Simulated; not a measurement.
# BH2− (triplet): a spread of methods, bases and active spaces at angle H2–B1–H3 = 159.4°

Aim: run BH2− (triplet) at one geometry under a spread of methods, basis sets, frozen cores, active spaces and options, and see what each costs and gives.

Program: an electronic-structure code, Gaussian basis. Level of theory: the settings change from run to run. These are calculated values, not measurements.

## (1) The system

The geometry derives from a PBE0/def2-TZVPD stationary point (not a proven minimum). One angle is set to the value named; bond lengths are kept.

3 atoms, charge -1, spin multiplicity 3.

Atoms are counted from 1 here; the program's logs count them from 0.

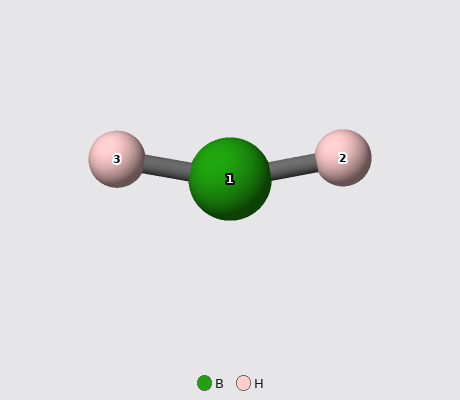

The geometry (boron green, hydrogen pink); atoms are numbered from 1 in the order of the file.

Geometry (Å):

```
B     0.0000   -0.0340    0.0000
H     0.0000    0.1822   -1.1896
H     0.0000    0.1822    1.1896
```

## (2) CASSCF(2,7)/def2-SVP

The input, in.yaml:

```yaml
crystal:
  periodic: [false, false, false]
  atoms:
    - {symbol: B, position_ang: [0.000000, -0.033977, 0.000000]}
    - {symbol: H, position_ang: [0.000000, 0.182216, -1.189634]}
    - {symbol: H, position_ang: [0.000000, 0.182216, 1.189634]}
basis:
  gaussian: {orbitals: def2-SVP}
total_charge: -1
magnetization: {spin_polarized: false, initial_magnetization: 2}
correlation: {active_space: {window: {electrons: 2, orbitals: 7}}}
```

The run is started by

```console
$ dft run in.yaml --threads 1 --pin off --events-out ev --progress --plain --max-ram 2393MiB
```

What it wrote:

```text
Functional definition: HF
  name "HF"
  cite "Fock, Z. Phys. 61, 126 (1930) doi:10.1007/BF01340294"
  parent pbe
  exchange = exact_x
  correlation = 0
250 factors; integrals over basis functions are off by at most 8.0e-4 eV
mean field evaluation 1: about -697.8657 eV, gradient 1.2e1 eV
mean field evaluation 2: about -697.8670 eV, gradient 1.2e1 eV
mean field evaluation 4: about -698.9057 eV, gradient 9.7e-1 eV
mean field evaluation 8: about -698.9184 eV, gradient 3.8e-3 eV
mean field -698.91844114 eV, -25.6847789678 hartree, gradient 6.3e-6 eV, S^2 2.000000; 0 other end points of the search recorded, 0 dependent functions left out
reference -698.91844114 eV, -25.6847789678 hartree; 5, 3 occupied and 19, 21 virtual orbitals, 250 factors
state -699.05718779 eV, -25.6898778132 hartree
Total energy: -699.05718779 eV, -25.6898778132 hartree
```

Wall time 0.84 s (1 thread of Arm Neoverse V1, shared host).

From the report: 49 determinants; active occupations 1.00, 1.00, 0.00, 0.00, 0.00, 0.00, 0.00.

## (3) BCCD/6-31++G**

The input, in.yaml:

```yaml
crystal:
  periodic: [false, false, false]
  atoms:
    - {symbol: B, position_ang: [0.000000, -0.033977, 0.000000]}
    - {symbol: H, position_ang: [0.000000, 0.182216, -1.189634]}
    - {symbol: H, position_ang: [0.000000, 0.182216, 1.189634]}
basis:
  gaussian: {orbitals: "6-31++G**"}
total_charge: -1
magnetization: {spin_polarized: true, initial_magnetization: 2}
hamiltonian: {xc: {name: PBE}, pseudopotentials: {relativity: scalar}}
correlation: {method: bccd, electrons: outside_noble_gas}
scf: {lower_state_search: off}
```

Same command.

What it wrote, shortened:

```text
Functional definition: PBE
  name "PBE"
  cite "Perdew, Burke & Ernzerhof, Phys. Rev. Lett. 77, 3865 (1996) doi:10.1103/PhysRevLett.77.3865"
  parent pbe
[...]
281 factors; integrals over basis functions are off by at most 1.0e-3 eV
[...]
mean field -704.67574336 eV, -25.8963559222 hartree, gradient 4.9e-6 eV, S^2 2.007438; 0 other end points of the search recorded, 0 dependent functions left out
1 core orbitals not correlated: weight in the atoms' cores, before any rotation towards them, 1.000 or more for the frozen orbitals, at most 0.000 for the correlated occupied ones
reference -700.05872153 eV, -25.7266834994 hartree; 4, 2 occupied and 26, 28 virtual orbitals, 281 factors
second order -2.37041386 eV of doubles, -0.10887994 eV of singles
cycle   1  -2.77342847 eV  change   -3.0e-1 eV  update   4.6e-2
[...]
cycle  10  -2.89515222 eV  change    3.3e-7 eV  update   7.5e-6
Total energy: -702.95387376 eV, -25.8330783813 hartree
Relativity: scalar
Checks for a lower state left out: stability, starts, cluster_reference, orbital_swaps, neighbouring_geometries, increment
```

Run time: 0.66 s. Hardware: 1 thread of Arm Neoverse V1, shared host.

From the report: ⟨S²⟩ of the determinant 2.007 (pure triplet: 2.00); correlation -2.8952 eV; largest double amplitude 0.09.

## (4) CCSD on ROHF/6-31G*

The input, in.yaml:

```yaml
crystal:
  periodic: [false, false, false]
  atoms:
    - {symbol: B, position_ang: [0.000000, -0.033977, 0.000000]}
    - {symbol: H, position_ang: [0.000000, 0.182216, -1.189634]}
    - {symbol: H, position_ang: [0.000000, 0.182216, 1.189634]}
basis:
  gaussian: {orbitals: "6-31G*"}
total_charge: -1
magnetization: {spin_polarized: false, initial_magnetization: 2}
correlation: {method: ccsd, electrons: all}
```

The command is unchanged.

What it wrote, shortened:

```text
Functional definition: HF
  name "HF"
  cite "Fock, Z. Phys. 61, 126 (1930) doi:10.1007/BF01340294"
  parent pbe
[...]
203 factors; integrals over basis functions are off by at most 6.6e-4 eV
[...]
mean field -698.75742552 eV, -25.6788617531 hartree, gradient 6.2e-6 eV, S^2 2.000000; 0 other end points of the search recorded, 0 dependent functions left out
reference -698.75742552 eV, -25.6788617531 hartree; 5, 3 occupied and 14, 16 virtual orbitals, 203 factors
second order -1.92577169 eV of doubles, -0.08564989 eV of singles
cycle   1  -2.37228811 eV  change   -3.6e-1 eV  update   5.0e-2
[...]
cycle   9  -2.54081212 eV  change    7.3e-7 eV  update   4.9e-6
Total energy: -701.29823764 eV, -25.7722348761 hartree
```

Wall time 0.24 s (1 thread of Arm Neoverse V1, shared host).

From the report: correlation -2.5408 eV; T1 0.029; largest double amplitude 0.06.

## (5) CCSDT(Q)/B on ROHF/6-31++G**

in.yaml: that of step 4 with these lines changed.

```diff
@@ -7,5 +7,6 @@
 basis:
-  gaussian: {orbitals: "6-31G*"}
+  gaussian: {orbitals: "6-31++G**"}
 total_charge: -1
 magnetization: {spin_polarized: false, initial_magnetization: 2}
-correlation: {method: ccsd, electrons: all}
+correlation: {method: ccsdt_q_b, electrons: outside_noble_gas}
+scf: {lower_state_search: off}
```

The command is unchanged.

What it wrote, shortened:

```text
Functional definition: HF
  name "HF"
  cite "Fock, Z. Phys. 61, 126 (1930) doi:10.1007/BF01340294"
  parent pbe
[...]
484 factors; integrals over basis functions are off by at most 1.8e-7 eV
[...]
mean field -699.95446838 eV, -25.7228522668 hartree, gradient 4.4e-6 eV, S^2 2.000000; 0 other end points of the search recorded, 0 dependent functions left out
1 core orbitals not correlated: weight in the atoms' cores, before any rotation towards them, 1.000 or more for the frozen orbitals, at most 0.000 for the correlated occupied ones
reference -699.95446838 eV, -25.7228522668 hartree; 4, 2 occupied and 26, 28 virtual orbitals, 484 factors
second order -2.28914335 eV of doubles, -0.05739203 eV of singles
cycle   1  -2.71101980 eV  change   -3.6e-1 eV  update   5.7e-2
[...]
cycle  15  -2.94877165 eV  change    6.1e-7 eV  update   4.6e-7
perturbative correction -0.00234749 eV, -0.0000862687 hartree
Total energy: -702.90558752 eV, -25.8313038950 hartree
Checks for a lower state left out: stability, starts, cluster_reference, orbital_swaps, neighbouring_geometries, increment
```

It took 3.6 s on 1 thread of Arm Neoverse V1, shared host.

From the report: correlation -2.9511 eV; T1 0.028; largest double amplitude 0.10.

## (6) CCSD(T) on UHF/6-31++G**

in.yaml: that of step 5 with these lines changed.

```diff
@@ -9,4 +9,5 @@
 total_charge: -1
-magnetization: {spin_polarized: false, initial_magnetization: 2}
-correlation: {method: ccsdt_q_b, electrons: outside_noble_gas}
+magnetization: {spin_polarized: true, initial_magnetization: 2}
+correlation: {method: ccsd_t, electrons: outside_noble_gas}
 scf: {lower_state_search: off}
+output: {forces: true}
```

The command is unchanged.

What it wrote, shortened:

```text
Functional definition: HF
  name "HF"
  cite "Fock, Z. Phys. 61, 126 (1930) doi:10.1007/BF01340294"
  parent pbe
[...]
281 factors; integrals over basis functions are off by at most 1.0e-3 eV
[...]
mean field -700.08023243 eV, -25.7274740106 hartree, gradient 1.9e-6 eV, S^2 2.022347; 0 other end points of the search recorded, 0 dependent functions left out
1 core orbitals not correlated: weight in the atoms' cores, before any rotation towards them, 1.000 or more for the frozen orbitals, at most 0.000 for the correlated occupied ones
reference -700.08023243 eV, -25.7274740106 hartree; 4, 2 occupied and 26, 28 virtual orbitals, 281 factors
second order -2.23873846 eV of doubles, -0.00000000 eV of singles
cycle   1  -2.58830597 eV  change   -3.5e-1 eV  update   4.8e-2
[...]
cycle  12  -2.74059794 eV  change   -3.0e-7 eV  update   6.3e-7
perturbative correction -0.06723525 eV, -0.0024708498 hartree
[...]
Total energy: -702.88806562 eV, -25.8306599769 hartree
Atom 0 at     0.000000    -0.033977     0.000000 Å, force     0.000000    -0.760084    -0.000000 eV/Å
Atom 1 at     0.000000     0.182216    -1.189634 Å, force    -0.000000     0.380042     0.624041 eV/Å
Atom 2 at     0.000000     0.182216     1.189634 Å, force     0.000000     0.380042    -0.624041 eV/Å
Dipole moment:     0.000000     0.269808    -0.000000 e Å
Checks for a lower state left out: starts, cluster_reference, orbital_swaps, neighbouring_geometries, increment
```

It took 0.84 s on 1 thread of Arm Neoverse V1, shared host.

From the report: ⟨S²⟩ of the determinant 2.022 (pure triplet: 2.00); correlation -2.8078 eV; T1 0.015; largest double amplitude 0.09.

## (7) HF/6-31++G**

in.yaml: that of step 6 with these lines changed.

```diff
@@ -10,4 +10,3 @@
 magnetization: {spin_polarized: true, initial_magnetization: 2}
-correlation: {method: ccsd_t, electrons: outside_noble_gas}
-scf: {lower_state_search: off}
-output: {forces: true}
+hamiltonian: {xc: hf}
+output: {forces: true, orbitals: {seedname: orbitals}}
```

Same command.

What it wrote, shortened:

```text
Functional definition: HF
  name "HF"
  cite "Fock, Z. Phys. 61, 126 (1930) doi:10.1007/BF01340294"
  parent pbe
[...]
281 factors; integrals over basis functions are off by at most 1.0e-3 eV
[...]
mean field -700.08023243 eV, -25.7274740106 hartree, gradient 2.5e-5 eV, S^2 2.022347; 0 other end points of the search recorded, 0 dependent functions left out
[...]
reference -700.08023243 eV, -25.7274740106 hartree; 5, 3 occupied and 26, 28 virtual orbitals, 281 factors
Total energy: -700.08023243 eV, -25.7274740106 hartree
Atom 0 at     0.000000    -0.033977     0.000000 Å, force    -0.000000    -0.881314     0.000000 eV/Å
Atom 1 at     0.000000     0.182216    -1.189634 Å, force     0.000000     0.440657     0.692152 eV/Å
Atom 2 at     0.000000     0.182216     1.189634 Å, force     0.000000     0.440657    -0.692152 eV/Å
Dipole moment:     0.000000     0.271256    -0.000000 e Å
```

Run time: 0.18 s. Hardware: 1 thread of Arm Neoverse V1, shared host.

From the report: ⟨S²⟩ of the determinant 2.022 (pure triplet: 2.00).

## (8) MP2 on ROHF/6-31G*

The input, in.yaml:

```yaml
crystal:
  periodic: [false, false, false]
  atoms:
    - {symbol: B, position_ang: [0.000000, -0.033977, 0.000000]}
    - {symbol: H, position_ang: [0.000000, 0.182216, -1.189634]}
    - {symbol: H, position_ang: [0.000000, 0.182216, 1.189634]}
basis:
  gaussian: {orbitals: "6-31G*"}
total_charge: -1
magnetization: {spin_polarized: false, initial_magnetization: 2}
correlation: {method: mp2, electrons: valence}
```

Launched as before.

What it wrote:

```text
Functional definition: HF
  name "HF"
  cite "Fock, Z. Phys. 61, 126 (1930) doi:10.1007/BF01340294"
  parent pbe
  exchange = exact_x
  correlation = 0
203 factors; integrals over basis functions are off by at most 6.6e-4 eV
mean field evaluation 1: about -697.7708 eV, gradient 1.1e1 eV
mean field evaluation 2: about -697.7723 eV, gradient 1.1e1 eV
mean field evaluation 4: about -698.7468 eV, gradient 8.2e-1 eV
mean field evaluation 8: about -698.7574 eV, gradient 3.4e-3 eV
mean field -698.75742552 eV, -25.6788617531 hartree, gradient 6.2e-6 eV, S^2 2.000000; 0 other end points of the search recorded, 0 dependent functions left out
mean field evaluation 16: about -698.9473 eV, gradient 5.2e-1 eV
1 core orbitals not correlated: weight in the atoms' cores, before any rotation towards them, 1.000 or more for the frozen orbitals, at most 0.000 for the correlated occupied ones
reference -698.75742552 eV, -25.6788617531 hartree; 4, 2 occupied and 14, 16 virtual orbitals, 203 factors
second order -1.80616380 eV of doubles, -0.08491237 eV of singles
Total energy: -700.64850168 eV, -25.7483575203 hartree
```

Run time: 0.09 s. Hardware: 1 thread of Arm Neoverse V1, shared host.

## (9) CISD/def2-TZVP

in.yaml: that of step 8 with these lines changed.

```diff
@@ -7,5 +7,7 @@
 basis:
-  gaussian: {orbitals: "6-31G*"}
+  gaussian: {orbitals: def2-TZVP}
 total_charge: -1
 magnetization: {spin_polarized: false, initial_magnetization: 2}
-correlation: {method: mp2, electrons: valence}
+correlation: {active_space: {ras: {orbitals: [3, 2, 38], electrons: 8, max_holes: 2, max_particles: 2}, fixed_orbitals: true}}
+scf: {lower_state_search: full}
+output: {forces: true}
```

Launched as before.

What it wrote, shortened:

```text
Functional definition: HF
  name "HF"
  cite "Fock, Z. Phys. 61, 126 (1930) doi:10.1007/BF01340294"
  parent pbe
[...]
294 factors; integrals over basis functions are off by at most 9.6e-4 eV
[...]
mean field -699.96226071 eV, -25.7231386296 hartree, gradient 2.7e-6 eV, S^2 2.000000; 4 other end points of the search recorded, 0 dependent functions left out
reference -699.96226071 eV, -25.7231386296 hartree; 5, 3 occupied and 38, 40 virtual orbitals, 294 factors
state -703.67114506 eV, -25.8594376155 hartree
[...]
Total energy: -703.67114506 eV, -25.8594376155 hartree
Atom 0 at     0.000000    -0.033977     0.000000 Å, force    -0.000000    -0.863314     0.000000 eV/Å
Atom 1 at     0.000000     0.182216    -1.189634 Å, force     0.000000     0.431657     0.582297 eV/Å
Atom 2 at     0.000000     0.182216     1.189634 Å, force    -0.000000     0.431657    -0.582297 eV/Å
Dipole moment:     0.000000     0.198300    -0.000000 e Å
```

It took 2.2 s on 1 thread of Arm Neoverse V1, shared host.

From the report: 31,088 determinants.

## (10) BCCD/pcseg-2

The input, in.yaml:

```yaml
crystal:
  periodic: [false, false, false]
  atoms:
    - {symbol: B, position_ang: [0.000000, -0.033977, 0.000000]}
    - {symbol: H, position_ang: [0.000000, 0.182216, -1.189634]}
    - {symbol: H, position_ang: [0.000000, 0.182216, 1.189634]}
basis:
  gaussian: {orbitals: pcseg-2}
total_charge: -1
magnetization: {spin_polarized: false, initial_magnetization: 2}
hamiltonian: {xc: {name: PBE0}, pseudopotentials: {relativity: none}}
correlation: {method: bccd, electrons: outside_noble_gas}
output: {forces: true}
```

The command is unchanged.

What it wrote, shortened:

```text
Functional definition: PBE0
  name "PBE0"
  cite "Adamo & Barone, J. Chem. Phys. 110, 6158 (1999) doi:10.1063/1.478522"
  cite "Perdew, Burke & Ernzerhof, Phys. Rev. Lett. 77, 3865 (1996) doi:10.1103/PhysRevLett.77.3865"
  parent pbe
[...]
329 factors; integrals over basis functions are off by at most 1.3e-3 eV
[...]
mean field -704.65658506 eV, -25.8956518675 hartree, gradient 3.4e-6 eV, S^2 2.000000; 0 other end points of the search recorded, 0 dependent functions left out
1 core orbitals not correlated: weight in the atoms' cores, before any rotation towards them, 1.000 or more for the frozen orbitals, at most 0.000 for the correlated occupied ones
reference -699.90371633 eV, -25.7209871634 hartree; 4, 2 occupied and 53, 55 virtual orbitals, 329 factors
second order -2.85125774 eV of doubles, -0.12506043 eV of singles
cycle   1  -3.30811417 eV  change   -3.3e-1 eV  update   5.0e-2
[...]
cycle  11  -3.43111944 eV  change    9.2e-7 eV  update   1.1e-6
[...]
Total energy: -703.33483577 eV, -25.8470784771 hartree
Atom 0 at     0.000000    -0.033977     0.000000 Å, force     0.000000    -0.821264     0.000000 eV/Å
Atom 1 at     0.000000     0.182216    -1.189634 Å, force    -0.000000     0.410632     0.584178 eV/Å
Atom 2 at     0.000000     0.182216     1.189634 Å, force    -0.000000     0.410632    -0.584178 eV/Å
Dipole moment:     0.000000     0.185242     0.000000 e Å
```

Wall time 4.7 s (1 thread of Arm Neoverse V1, shared host); peak memory 0.25 GiB.

From the report: correlation -3.4311 eV; largest double amplitude 0.06.

## (11) The runs in one table

Where basis and cores are those of an earlier FCI/6-31++G** run (-702.9059 eV), and the state is the same kind, the miss against it is given.

| level | correlated | functions | energy (eV) | from FCI (meV) | time |
| --- | --- | --- | --- | --- | --- |
| CASSCF(2,7)/def2-SVP |  | 24 | -699.0572 |  | 0.84 s |
| BCCD/6-31++G** (on PBE orbitals, relativity set) | outside noble gas | 31 | -702.9539 |  | 0.66 s |
| CCSD on ROHF/6-31G* | all | 19 | -701.2982 |  | 0.24 s |
| CCSDT(Q)/B on ROHF/6-31++G** | outside noble gas | 31 | -702.9056 | 0.3 | 3.6 s |
| CCSD(T) on UHF/6-31++G** | outside noble gas | 31 | -702.8881 | 17.9 | 0.84 s |
| HF/6-31++G** |  | 31 | -700.0802 | 2825.7 | 0.18 s |
| MP2 on ROHF/6-31G* | valence | 19 | -700.6485 |  | 0.09 s |
| CISD/def2-TZVP | all | 43 | -703.6711 |  | 2.2 s |
| BCCD/pcseg-2 (on PBE0 orbitals) | outside noble gas | 58 | -703.3348 |  | 4.7 s |

## (12) Summary of results

| quantity | value |
| --- | --- |
| runs | 9 |
| quickest | MP2 on ROHF/6-31G*, 0.09 s |
| slowest | BCCD/pcseg-2 (on PBE0 orbitals), 4.7 s |

In words: Total energies in different bases, with other cores or another treatment of relativity can't be set against each other. BCCD/pcseg-2 (on PBE0 orbitals) took 52 times as long as MP2 on ROHF/6-31G*; the jobs differ in more than the method. Among the correlated runs with a miss given, it spans +0 to +18 meV. Hartree-Fock, CASSCF and CASCI lack dynamic correlation by design, so their misses are mostly that.
